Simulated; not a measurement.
# Preparing YOF (P4/nmm) as a host crystal

Aim: the runs on the perfect crystal YOF (P4/nmm) that a defect calculation needs first.

Calculated with an electronic-structure code; plane-wave PAW DFT, LDA; relaxation of the host's cell and atoms, in the first sound run; inputs show where later runs differ.

## (1) The starting structure

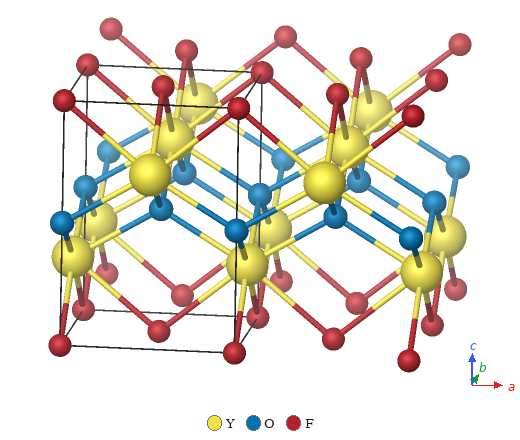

The starting structure, seen slightly off an axis (yttrium yellow, oxygen blue, fluorine red). 2×2×1 cells are drawn. Some periodic images of atoms are drawn too.

## (2) Host cell relaxation

Cell and atoms are relaxed together, until forces and stress fall under their thresholds.

cell/input.yaml reads:

```yaml
crystal:
  lattice:
    - [3.832269, 0.0, 0.0]
    - [0.0, 3.832269, 0.0]
    - [0.0, 0.0, 5.4466588]
  atoms:
    - { symbol: "Y", position: [0.5, 0.0, 0.71147552] }
    - { symbol: "Y", position: [0.0, 0.5, 0.28852448] }
    - { symbol: O, position: [0.0, 0.0, 0.5] }
    - { symbol: O, position: [0.5, 0.5, 0.5] }
    - { symbol: F, position: [0.5, 0.5, 0.0] }
    - { symbol: F, position: [0.0, 0.0, 0.0] }
basis:
  ecutwfc: 420
  xc_grid: 2
hamiltonian:
  xc: lda
kpoints:
  mp_grid: { grid: [7, 7, 5] }
scf:
  occupations: { method: fixed }
  max_iter: 100
relax:
  f_tol: 0.005
  max_steps: 60
  cell: {}
output:
  forces: true
  stress: true
checkpoint:
  write: "../cell.run"
  compress: false
  write_wavefunctions: false
  write_every: 100000
```

On the command line:

```
$ dft run input.yaml --threads 4 --pin off --max-ram 7536MiB --backend cpu --events-out ev --progress --plain --runs-dir out
```

Numbers of over 12 decimals in the logs are rounded to 6 here.

Output:

```text
[... repeated set-up lines and file paths are left out, and long positions are rounded to six places ...]
Engine: dft, x86_64-unknown-linux-gnu
Pseudopotentials: kind: paw
Pseudopotential: Y, paw, valence charge 11, recommended cutoff 420 eV (normal), Y.paw
Pseudopotential: O, paw, valence charge 6, recommended cutoff 420 eV (normal), O.paw
Pseudopotential: F, paw, valence charge 7, recommended cutoff 420 eV (normal), F.paw
Functional definition: SPW92
  exchange = slater_x
  correlation = pw_c
Crystal: 6 atoms, lattice volume = 79.991 Å³
Basis set: ecut = 420 eV, 1539 PW (Γ), exchange–correlation on 54×54×80 points (8 copies of the dense FFT grid, shifted against one another)
Bands: 30, of which v1, the nominal top of the filled ones, is band 24 counted from 1 (23 counted from 0)
Symmetry: 16 space group operations
Space group: P4/nmm (ITA 129), of the structure as read, at distance tolerance 4.3e-5 Å
k-points: 30 of 245
Non-local potential: Y, projectors of the file, l = 0: 3, l = 1: 2, l = 2: 2, l = 3: 1
Non-local potential: O, projectors of the file, l = 0: 2, l = 1: 2, l = 2: 1
Non-local potential: F, projectors of the file, l = 0: 2, l = 1: 2, l = 2: 1
PAW form: soft (Blöchl's): semilocal exchange-correlation on the pseudo side does not see the compensation charge
PAW frozen core: Y, regenerated for the run's functional, and the local potential with it (the file was generated under x = pbe(κ = 0.804, μ = 0.219515), c = pbe(β = 0.066725))
PAW frozen core: O, regenerated for the run's functional, and the local potential with it (the file was generated under x = pbe(κ = 0.804, μ = 0.219515), c = pbe(β = 0.066725))
PAW frozen core: F, regenerated for the run's functional, and the local potential with it (the file was generated under x = pbe(κ = 0.804, μ = 0.219515), c = pbe(β = 0.066725))
PAW one-centre angular grid: Y, 590 points (default); XC on 64 Gauss nodes
PAW one-centre angular grid: O, 110 points (default); XC on 64 Gauss nodes
PAW one-centre angular grid: F, 110 points (default); XC on 64 Gauss nodes
Initial density: superposition of atomic densities (neutral atoms: chi_scale 0, normalization atom), corrected by the library's trained network
Initial wavefunctions: pseudopotential atomic-orbital guess
Functional: x = slater, c = lda
SCF iter   1: F=—  HF=-10202.464371 eV  |F-HF|=—  |Δ(HF+E_count)|=         —  Δρ=1.92e-2  dr2=2.43e-1  ethr=1.77e-3  ⟨swp⟩=4.5  Hψ=3327  notcnv=0  defer=94
preconditioner: auto → Resta (q_TF=auto, 2.506 Å⁻¹)  ε∞=3.8  [insulator: Δε(μ)=4.607 eV  Ē_g=16.596 eV  n_scr=20 (ndim 8)  ℏωp=27.5 eV  f_vac=0.065  ε∞_Penn≈3.8]
SCF iter   2: F=—  HF=-10202.404394 eV  |F-HF|=—  |Δ(HF+E_count)|=   6.00e-2  Δρ=5.96e-3  dr2=9.77e-3  ethr=5.06e-4  ⟨swp⟩=2.0  Hψ=1589  notcnv=0  defer=114
SCF iter   3: F=—  HF=-10202.401924 eV  |F-HF|=—  |Δ(HF+E_count)|=   2.47e-3  Δρ=2.38e-3  dr2=2.06e-3  ethr=2.04e-5  ⟨swp⟩=2.0  Hψ=1339  notcnv=0  defer=89
automatic band count: iteration 3 solves 29 bands in place of 30: the levels show a gap, and the empty bands left out lie too high to hold charge; the band table lists the bands solved (type scf.n_extra_bands for more)
SCF iter   4: F=—  HF=-10202.401539 eV  |F-HF|=—  |Δ(HF+E_count)|=   3.86e-4  Δρ=1.04e-3  dr2=5.92e-4  ethr=4.30e-6  ⟨swp⟩=2.7  Hψ=1452  notcnv=0  defer=79
SCF iter   5: F=—  HF=-10202.401394 eV  |F-HF|=—  |Δ(HF+E_count)|=   1.45e-4  Δρ=1.43e-4  dr2=1.83e-5  ethr=1.23e-6  ⟨swp⟩=2.0  Hψ=1270  notcnv=0  defer=14
SCF iter   6: F=—  HF=-10202.401398 eV  |F-HF|=—  |Δ(HF+E_count)|=   4.19e-6  Δρ=4.63e-5  dr2=1.48e-6  ethr=3.81e-8  ⟨swp⟩=2.1  Hψ=1384  notcnv=0  defer=11
SCF iter   7: F=-10202.401398 eV  HF=-10202.401398 eV  |F-HF|=1.90e-8  |Δ(HF+E_count)|=   1.21e-7  Δρ=6.85e-6  dr2=3.24e-8  ethr=2.08e-10  ⟨swp⟩=3.0  Hψ=3502  notcnv=0
SCF 1 converged in 7 iterations: F = -10202.401398 eV  dr2 = 3.24e-8
  greatest PAW one-centre occupation: 0.993 electrons in one spin orbital (limit 2), on the Y atom at site 1 (counted from 0), in its partial waves of l = 0
relax step   1: F+E_penalty+E_count = -10202.40139798 eV  Δ(F+E_penalty+E_count) = +0.000e0 eV  max|allowed force component| = 1.842e-1 eV/Å  Δτ_max = 0.0000 Å  P = -6.828 GPa  Ω = 79.991 Å³  (7 SCF iters, dr2 threshold 1.00e-7 eV, accepted)
[... the SCF cycles and remarks between the steps are left out from here to the last step ...]
relax step   2: F+E_penalty+E_count = -10202.49345286 eV  Δ(F+E_penalty+E_count) = -9.205e-2 eV  max|allowed force component| = 4.761e-2 eV/Å  Δτ_max = 0.0163 Å  P = +3.039 GPa  Ω = 74.843 Å³  energy of the carried Pulay correction = +2.665e-2 eV  (7 SCF iters, dr2 threshold 6.00e-7 eV, accepted)
relax step   3: F+E_penalty+E_count = -10202.49913810 eV  Δ(F+E_penalty+E_count) = -5.685e-3 eV  max|allowed force component| = 2.742e-2 eV/Å  Δτ_max = 0.0092 Å  P = -0.174 GPa  Ω = 76.428 Å³  energy of the carried Pulay correction = +1.826e-2 eV  (7 SCF iters, dr2 threshold 6.00e-7 eV, accepted)
relax step   4: F+E_penalty+E_count = -10202.49977647 eV  Δ(F+E_penalty+E_count) = -6.384e-4 eV  max|allowed force component| = 2.390e-4 eV/Å  Δτ_max = 0.0014 Å  P = -0.025 GPa  Ω = 76.328 Å³  energy of the carried Pulay correction = +1.878e-2 eV  (4 SCF iters, dr2 threshold 2.55e-7 eV, accepted)
relax step   5: F+E_penalty+E_count = -10202.49984738 eV  Δ(F+E_penalty+E_count) = -7.091e-5 eV  max|allowed force component| = 1.501e-3 eV/Å  Δτ_max = 0.0001 Å  P = -0.002 GPa  Ω = 76.319 Å³  energy of the carried Pulay correction = +1.883e-2 eV  (4 SCF iters, dr2 threshold 1.76e-8 eV, accepted)
relax step   6: F+E_penalty+E_count = -10202.48523219 eV  Δ(F+E_penalty+E_count) = +1.462e-2 eV  max|allowed force component| = 1.345e-3 eV/Å  Δτ_max = 0.0000 Å  P = -0.356 GPa  Ω = 76.319 Å³  stress off target by 3.62e-1 GPa  SCF on the basis re-selected at this cell (its energy is not comparable with the rows above)  (7 SCF iters)
relax step   7: F+E_penalty+E_count = -10202.48633688 eV  Δ(F+E_penalty+E_count) = -1.105e-3 eV  max|allowed force component| = 1.777e-4 eV/Å  Δτ_max = 0.0007 Å  P = -0.006 GPa  Ω = 76.144 Å³  energy of the carried Pulay correction = +9.083e-4 eV  (5 SCF iters, dr2 threshold 3.28e-7 eV, accepted)
iter 1 solved again at ethr=6.71e-9 eV; its pass at ethr=3.10e-3 eV (dr2=3.22e-6 eV) is discarded
SCF iter   1: F=—  HF=-10202.485320 eV  |F-HF|=—  |Δ(HF+E_count)|=         —  Δρ=2.84e-5  dr2=1.38e-7  ethr=6.71e-9  ⟨swp⟩=3.4  Hψ=5937  notcnv=0  defer=120
SCF iter   2: F=—  HF=-10202.485320 eV  |F-HF|=—  |Δ(HF+E_count)|=   1.68e-8  Δρ=1.50e-5  dr2=4.11e-8  ethr=2.88e-10  ⟨swp⟩=1.3  Hψ=933  notcnv=0  defer=120
SCF iter   3: F=—  HF=-10202.485320 eV  |F-HF|=—  |Δ(HF+E_count)|=   4.23e-9  Δρ=3.08e-6  dr2=5.22e-9  ethr=8.56e-11  ⟨swp⟩=3.0  Hψ=1574  notcnv=0  defer=120
SCF iter   4: F=—  HF=-10202.485320 eV  |F-HF|=—  |Δ(HF+E_count)|=  8.26e-10  Δρ=8.12e-7  dr2=7.11e-10  ethr=1.09e-11  ⟨swp⟩=2.0  Hψ=1513  notcnv=0  defer=120
SCF iter   5: F=—  HF=-10202.485320 eV  |F-HF|=—  |Δ(HF+E_count)|=  1.86e-10  Δρ=4.14e-7  dr2=1.04e-10  ethr=1.48e-12  ⟨swp⟩=2.0  Hψ=1229  notcnv=0  defer=120
SCF iter   6: F=-10202.485320 eV  HF=-10202.485320 eV  |F-HF|=1.82e-12  |Δ(HF+E_count)|=  2.36e-11  Δρ=6.87e-8  dr2=5.69e-12  ethr=1.00e-12  ⟨swp⟩=4.0  Hψ=2820  notcnv=0
SCF 8 converged in 6 iterations: F = -10202.485320 eV  dr2 = 5.69e-12
relax step   8: F+E_penalty+E_count = -10202.48532015 eV  Δ(F+E_penalty+E_count) = +1.017e-3 eV  max|allowed force component| = 7.556e-5 eV/Å  Δτ_max = 0.0000 Å  P = -0.017 GPa  Ω = 76.144 Å³  stress off target by 1.92e-2 GPa  SCF on the basis re-selected at this cell (its energy is not comparable with the rows above)  (6 SCF iters)
basis re-selected at this cell: Δ(F+E_penalty+E_count) = +1.017e-3 eV, ΔP = -0.011 GPa vs the last step (what re-selecting the basis moved, of the pressure what is left beyond the Pulay correction that the steps carried, after the strain that the cell walked [...]
SCF converged after 6 iterations
Free energy (F): -10202.485320 eV
Harris-Foulkes:  -10202.485320 eV  (|F-HF|=1.82e-12)
Internal energy: -10202.485320 eV  (E = F + TS)
E sigma→0 (E₀):  -10202.485320 eV
Fermi energy:    8.594171 eV
--- Per-component energies (eV) ---
  E_band       = -199.020409
  E_kinetic    = 1379.751029
  E_local      = -2710.928641  (includes V_loc(G=0)·N_el)
  E_nonlocal   = 358.813142
  E_hartree    = 944.206991
  E_xc         = -650.457761
  E_vxc        = -793.409782  (∫ρ·V_xc dr)
  E_paw        = -6118.774939  (= ΣΔE_a)
  E_vpaw       = -321.669322  (= ΣTr[D̂ρ^β])
  E_aug_tail   = 0.009203  (compensation charges beyond the density's cutoff)
  E_ewald      = -3406.183863
  E_core_change = 1.079518  (= ΣΔE_core)
  E_smearing   = -0.000000  (= −TS)
  E_closure    = -0.000000  (closes the sum)
  Σ components = -10202.485320   (vs F -10202.485320, Δ=0.00e0)
--- Forces (eV/Å), atoms counted from 1 ---
  atom   1  Y     -0.00000000    -0.00000000    -0.00007556
  atom   2  Y      0.00000000     0.00000000     0.00007556
  atom   3  O     -0.00000000     0.00000000    -0.00000000
  atom   4  O      0.00000000    -0.00000000     0.00000000
  atom   5  F      0.00000000    -0.00000000     0.00000000
  atom   6  F     -0.00000000     0.00000000    -0.00000000
  max |Σ_I F_I| component: 7.63e-17 eV/Å
--- Stress (GPa, compression-positive) ---
       -0.016438       0.000000       0.000000
        0.000000      -0.016438       0.000000
        0.000000       0.000000      -0.019163
  P = ⅓ Tr σ = -0.0173 GPa (-0.173 kbar)
--- Relaxed structure (6 steps of the walk, 6 accepted, 2 SCFs on fresh bases) ---
  F+E_penalty+E_count = -10202.48532015 eV   max|allowed force component| = 7.556e-5 eV/Å   (the final SCF, on the basis selected at the relaxed cell)
  cell:  # Å, volume = 76.1441 Å³
    - [3.770727, 0, 0]
    - [0, 3.770727, 0]
    - [0, 0, 5.355328]
  atoms:
    - { symbol: Y, position: [0.5, 0, 0.713167] }
    - { symbol: Y, position: [0, 0.5, 0.286833] }
    - { symbol: O, position: [0, 0, 0.500000] }
    - { symbol: O, position: [0.5, 0.5, 0.500000] }
    - { symbol: F, position: [0.5, 0.5, -1.0616438075007299e-19] }
    - { symbol: F, position: [0, 0, -1.0616438075007304e-19] }
```

It took 12 s on 4 threads of Intel Xeon Platinum 8488C (Sapphire Rapids), shared host; peak memory 0.55 GiB; 22 s of CPU time.

Relaxation path:

```
step  energy less that of the first step (eV)  largest force component (eV/Å)  pressure (GPa)  volume (Å³)
   1                                   0.0000                          0.1842           -6.83        79.99
   2                                  -0.0921                          0.0476            3.04        74.84
   3                                  -0.0977                          0.0274           -0.17        76.43
   4                                  -0.0984                          0.0002           -0.03        76.33
   5                                  -0.0984                          0.0015            0.00        76.32
   6                                  -0.0838                          0.0013           -0.36        76.32
   7                                  -0.0849                          0.0002           -0.01        76.14
  8*                                  -0.0839                          0.0001           -0.02        76.14
```

Relaxation steps marked * repeat the geometry before them on a plane-wave basis chosen anew for their cell, so energy and pressure can jump there. The log counts 2 steps on a newly chosen plane-wave basis, not all of them marked here; energy and pressure can jump at such steps.

Forces are held to the 16 operations that the run works with; a distortion that breaks them can't arise in this run.

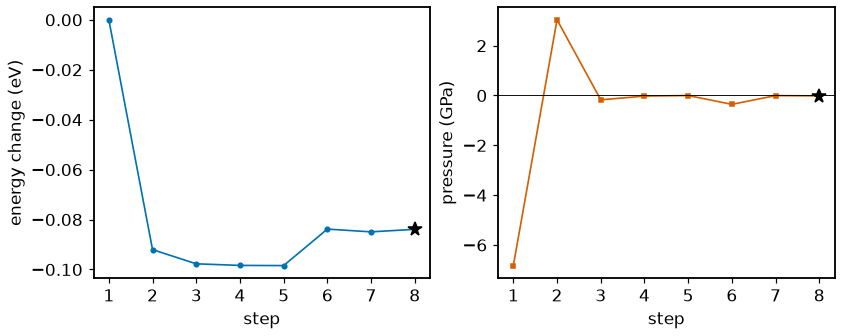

Energy and pressure along the relaxation. Stars mark steps on a basis chosen anew.

```
conventional cell, symmetrised  before  after  change
                         a (Å)   3.832  3.771  -1.6 %
                         b (Å)   3.832  3.771  -1.6 %
                         c (Å)   5.447  5.355  -1.7 %
              volume (Å³/atom)   13.33  12.69  -4.8 %
```

The relaxed structure:

```
Y O F
1.0
     3.77073    0.00000    0.00000
     0.00000    3.77073    0.00000
     0.00000    0.00000    5.35533
Y O F
2 2 2
Direct
  0.50000 0.00000 0.71317
  0.00000 0.50000 0.28683
  0.00000 0.00000 0.50000
  0.50000 0.50000 0.50000
  0.50000 0.50000 0.00000
  0.00000 0.00000 0.00000
```

Numbers from this step:

```yaml
pressure: -0.01735 GPa
```

The relaxation ends with a largest force component of 7.6e-5 eV/Å and a pressure of -0.02 GPa.

## (3) Dielectric tensors of the host

The response to a uniform electric field gives the electronic dielectric tensor.

This step: plane-wave PAW DFPT, PBEsol; dielectric tensors, Born charges and zone-centre modes of the host.

eps/input.yaml reads:

```yaml
crystal:
  lattice:
    - [3.7707265118, 0.0, 0.0]
    - [0.0, 3.7707265118, 0.0]
    - [0.0, 0.0, 5.3553277103]
  atoms:
    - { symbol: "Y", position: [0.5, 0.0, 0.7131673423] }
    - { symbol: "Y", position: [0.0, 0.5, 0.2868326577] }
    - { symbol: O, position: [0.0, 0.0, 0.5] }
    - { symbol: O, position: [0.5, 0.5, 0.5] }
    - { symbol: F, position: [0.5, 0.5, 0.0] }
    - { symbol: F, position: [0.0, 0.0, 0.0] }
basis:
  ecutwfc: 420
hamiltonian:
  xc: pbesol
kpoints:
  mp_grid: { grid: [6, 6, 5] }
scf:
  occupations: { method: fixed }
  max_iter: 100
phonons:
  method: dfpt
  dielectric: true
  rigid_motions: translations
```

Output:

```text
[...]
Crystal: 6 atoms, lattice volume = 76.144 Å³
Basis set: ecut = 420 eV, 1465 PW (Γ), exchange–correlation on 60×60×72 points (8 copies of the dense FFT grid, shifted against one another)
Bands: 30, of which v1, the nominal top of the filled ones, is band 24 counted from 1 (23 counted from 0)
Symmetry: 16 space group operations
k-points: 64 of 180 (irreducible under 2 space group operations, time reversal used)
[...]
SCF iter   1: F=—  HF=-10325.587168 eV  |F-HF|=—  |Δ(HF+E_count)|=         —  Δρ=1.61e-2  dr2=1.50e-1  ethr=1.77e-3  ⟨swp⟩=4.5  Hψ=7102  notcnv=0  defer=202
[...]
SCF iter   9: F=-10325.548654 eV  HF=-10325.548654 eV  |F-HF|=1.46e-11  |Δ(HF+E_count)|=   1.12e-9  Δρ=1.00e-7  dr2=4.45e-12  ethr=1.00e-12  ⟨swp⟩=12.0  Hψ=10991  notcnv=0
SCF 1 converged in 9 iterations: F = -10325.548654 eV  dr2 = 4.45e-12
[...]
NSCF: frozen V_eff on 4 k-points
DFPT response loops at Γ: preconditioner auto → none (the input reference at scf.mixing.eps_inf says where Resta's filter doesn't serve); β = 0.50; Broyden in place of MSR1
SCF converged after 9 iterations
Free energy (F): -10325.548654 eV
[...]
Internal energy: -10325.548654 eV  (E = F + TS)
E sigma→0 (E₀):  -10325.548654 eV
Fermi energy:    8.813244 eV
[...]
--- Band table (eV; the first three rows and the last of 64) ---
[...]
[... further k-points left out ...]
--- Phonons (Γ-DFPT): 6 representative perturbations + reference, on 64 of 180 k-points (Σ response iterations 20) ---
  k mesh reduced under 2 symmetry operations, with k and −k counted as one. Each operation leaves every solved perturbation unchanged. A smaller set is not considered because the run solves the response to a homogeneous field
  ASR residual: 7.842e-5 → 0.000e0 eV/Å²; symmetrization residual: 2.630e-6 eV/Å²
  ASR residual per site (eV/Å²): 2.54e-5 2.54e-5 7.84e-5 7.84e-5 7.63e-5 7.63e-5
  Γ frequencies (cm⁻¹): 0.00 0.00 0.00 158.09 158.09 167.86 167.86 185.07 286.31 298.95 318.25 318.25 384.02 384.02 439.58 556.46 556.46 559.58
  ε∞ (high-frequency dielectric tensor):
        3.639524     0.000000     0.000000
        0.000000     3.639524     0.000000
        0.000000     0.000000     3.160873
  ε⁰ (static dielectric tensor: ions relaxed, cell fixed):
       14.500486     0.000000    -0.000000
        0.000000    14.500486    -0.000000
       -0.000000    -0.000000     9.052942
  ε⁰ − ε∞ (ionic part):
       10.860961     0.000000    -0.000000
        0.000000    10.860961    -0.000000
       -0.000000    -0.000000     5.892069
  softest optical mode at Γ: 158.09 cm⁻¹; the repairs (sum rule, projections) moved no ω² at Γ by more than (1.46 cm⁻¹)²
  Born effective charges Z* (e; rows j = field, columns β = displacement):
    site 0:
         3.92232    0.00000   -0.00000
         0.00000    3.92232    0.00000
        -0.00000    0.00000    3.29784
    site 1:
         3.92232    0.00000    0.00000
        -0.00000    3.92232    0.00000
         0.00000   -0.00000    3.29784
    site 2:
        -2.65743   -0.00000    0.00000
        -0.00000   -2.65743    0.00000
        -0.00000   -0.00000   -1.65181
    site 3:
        -2.65743   -0.00000    0.00000
        -0.00000   -2.65743   -0.00000
         0.00000    0.00000   -1.65181
    site 4:
        -1.26489    0.00000   -0.00000
         0.00000   -1.26489    0.00000
        -0.00000   -0.00000   -1.64603
    site 5:
        -1.26489    0.00000   -0.00000
         0.00000   -1.26489    0.00000
        -0.00000   -0.00000   -1.64603
  Z* charge neutrality: 2.163e-5 e pre-enforcement
  k-mesh period / interband length: 22.6 Å / 1.10 Å = 20.58 at k = (0.0000, 0.0000, 0.0000), direct gap 5.431 eV — 14 or more, which is no proof of convergence
  optical modes at Γ without the LO–TO term, one row a degenerate level:
      ω (cm⁻¹)  modes    IR ((D/Å)²/amu)
        158.09      2            10.1801
        167.86      2             0.0000
        185.07      1             0.0000
        286.31      1            16.2318
        298.95      1             0.0000
        318.25      2             0.0000
        384.02      2            54.2943
        439.58      1             0.0000
        556.46      2             0.0000
        559.58      1             3.8620
  optical modes at Γ + LO–TO along q̂ = [1.0000, 0.0000, 0.0000]:
      ω (cm⁻¹)  modes    IR ((D/Å)²/amu)
        158.09      1             5.0901
        167.86      2             0.0000
        185.07      1             0.0000
[...]
optical modes at Γ + LO–TO along q̂ = [0.0000, 1.0000, 0.0000]:
      ω (cm⁻¹)  modes    IR ((D/Å)²/amu)
[...]
559.58      1             3.8620
        618.18      1            31.6834
  optical modes at Γ + LO–TO along q̂ = [0.0000, 0.0000, 1.0000]:
      ω (cm⁻¹)  modes    IR ((D/Å)²/amu)
        158.09      2            10.1801
        167.86      2             0.0000
        185.07      1             0.0000
        298.95      1             0.0000
        318.25      2             0.0000
        384.02      2            54.2943
        439.58      1             0.0000
        440.18      1             8.1115
        556.46      2             0.0000
        615.96      1            11.9823
```

Wall time 29 s (4 threads); peak memory 1 GiB; 1.7 min of CPU time.

Electronic dielectric tensor:

```
3.64 0.00 0.00
0.00 3.64 0.00
0.00 0.00 3.16
```

Static dielectric tensor:

```
14.50  0.00  0.00
 0.00 14.50  0.00
 0.00  0.00  9.05
```

The principal values of the electronic dielectric tensor are 3.16, 3.64 and 3.64. The principal values of the static dielectric tensor are 9.05, 14.50 and 14.50.

[end of part 1 of 3]

[Logs are printed without paths, hosts, clocks, repeated set-up lines and the standing remarks that a program may print on its own settings, such as how far it seeks lower states.]

[Hosts, paths, dates, database ids (printed as entryN), source tags and the programs' standing remarks are cut or masked in the printed files.]

[Runs of the host that timed out are not shown.]

[For some hosts the program warned that the k-mesh of the response run may be too coarse for force constants and the static dielectric constant; such warnings are not always shown.]
